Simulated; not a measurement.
# ZrBrF2: a trial structure relaxed

Where does this trial cell of ZrBrF2 go when cell and atoms are let free?

Computed with an electronic-structure code (DFT PBE, scalar-relativistic, plane waves, PAW, unless a step's input says otherwise).

## (1) Starting point

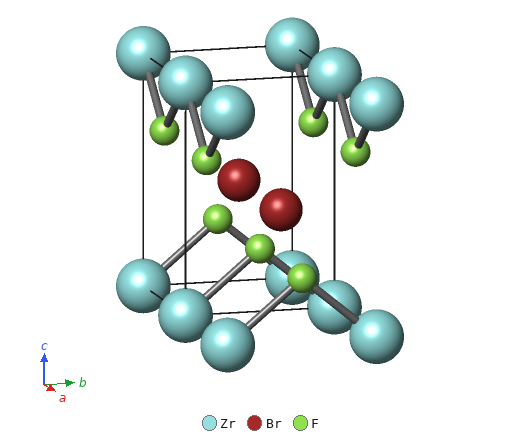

The starting structure, seen slightly off an axis (zirconium light teal, bromine red, fluorine green). 2×1×1 cells are drawn. Atoms on the faces are drawn again on the opposite ones.

Structure file:

```cif
data_structure
_symmetry_space_group_name_H-M 'P-4m2'
_symmetry_Int_Tables_number 115
_cell_length_a 3.8193
_cell_length_b 3.8193
_cell_length_c 5.8560
_cell_angle_alpha 90.000
_cell_angle_beta 90.000
_cell_angle_gamma 90.000
_cell_volume 85.42
loop_
_atom_site_label
_atom_site_type_symbol
_atom_site_symmetry_multiplicity
_atom_site_Wyckoff_symbol
_atom_site_fract_x
_atom_site_fract_y
_atom_site_fract_z
_atom_site_occupancy
Zr1 Zr 1 a 0.00000 0.00000 0.00000 1
Br1 Br 1 c 0.50000 0.50000 0.50000 1
F1 F 2 g 0.00000 0.50000 0.26921 1
```

The cell is invented: species swapped into a database cell of MgGeP2 (P-4m2, No. 115), with Zr on the Mg sites, Br on the Ge sites and F on the P sites. The dimensions are guesses.

## (2) The guess as it stands, on a coarse mesh

Contents of input.yaml:

```yaml
crystal:
  lattice:
    - [3.81934093, 0.0, 0.0]
    - [0.0, 3.81934093, 0.0]
    - [0.0, 0.0, 5.85602353]
  atoms:
    - { symbol: Zr, position: [0.0, 0.0, 0.0] }
    - { symbol: Br, position: [0.5, 0.5, 0.5] }
    - { symbol: F, position: [0.0, 0.5, 0.26921156] }
    - { symbol: F, position: [0.5, 0.0, 0.73078844] }
basis:
  ecutwfc: 420
kpoints:
  mp_grid: { grid: [4, 4, 4] }
hamiltonian:
  xc: pbe
scf:
  occupations: { method: gaussian, width: 0.1 }
  lower_state_search: "off"
output:
  forces: true
  stress: true
  eigenvalues: true
```

Launch:

```console
$ dft run input.yaml --threads 1 --pin off --max-ram 2560MiB --backend cpu --events-out ev --progress --plain --runs-dir out
```

The log of the run (excerpt; [...] marks lines left out):

```text
[...]
SCF converged after 10 iterations
Free energy (F): -8580.636198 eV
[...]
E sigma→0 (E₀):  -8580.619153 eV
Entropy (-TS):   -0.034088 eV (-8.522 meV/atom)
Fermi energy:    5.935379 eV
[...]
--- Forces (eV/Å), atoms counted from 1 ---
  atom   1  Zr    -0.00000000     0.00000000     0.00000000
  atom   2  Br     0.00000000     0.00000000    -0.00000000
  atom   3  F      0.00000000     0.00000000    -4.29833854
  atom   4  F     -0.00000000    -0.00000000     4.29833854
[...]
--- Stress (GPa, compression-positive) ---
        0.343690       0.000000       0.000000
        0.000000       0.343690      -0.000000
        0.000000      -0.000000      -6.356953
  P = ⅓ Tr σ = -1.8899 GPa (-18.899 kbar)
--- Band table (eV; the first three rows and the last of 18) ---
  k-point 0: bands = ["-45.3064", "-23.2814", "-23.1398", "-23.1398", "-17.9727", "-17.7807", "-8.1388", "0.0637", "0.0637", "0.1196", "0.2504", "0.2956", "0.2956", "3.8622", "5.2072", "5.8550", "5.8690", "5.8690", "6.4840", "6.9510", "7.5665"]
[...]
```

It took 5.6 s on 1 thread of Arm Neoverse N1, shared host; peak memory 0.34 GiB.

Read-out: pressure -1.9 GPa, largest force 4.30 eV/Å, gap on this mesh none (metal). A guess like this is first relaxed loosely on the coarse mesh.

[end of part 1 of 4]
